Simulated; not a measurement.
# Relaxation around Fe on the B site in BP

Fe on the B site in BP, a crystal with space group F4̄3m: charge state −1, in a supercell of 54 atoms whose total spin moment was set to 4 μB. The atoms were relaxed with r²SCAN.

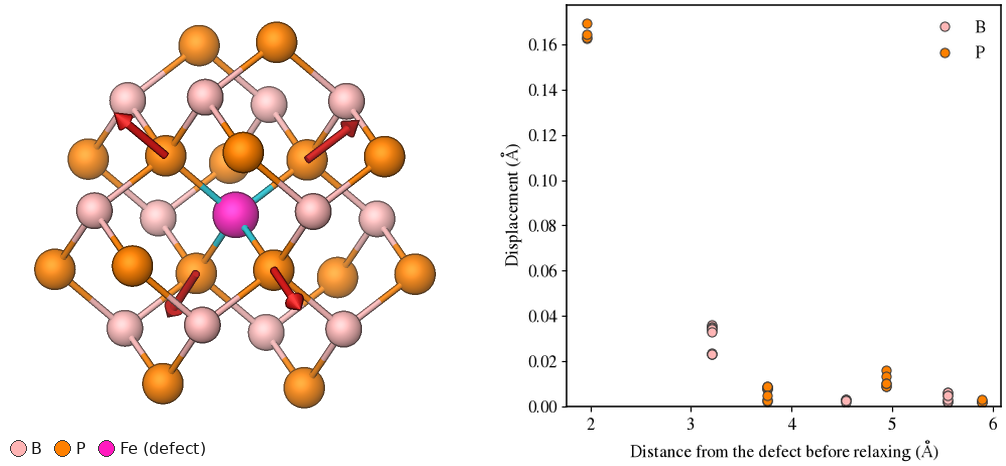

Left: the surroundings of the defect before relaxing, with arrows 9 times as long as the displacements. Right: how far each other atom moves.

The nearest neighbours of the Fe atom are four P. Their distance from it grows from 1.96 to 2.13 Å on average. The largest displacement of another atom is 0.17 Å; beyond 4.8 Å, half the shortest distance between a defect and its periodic image, no atom moves by more than 0.02 Å.

Run time: 13 min on 4 threads of Arm Neoverse N1, shared host (relaxation of atoms, r2SCAN, spin-polarised, FeB26P27, 54 atoms, charge -1, k-mesh 2×2×2, cutoff 500 eV).
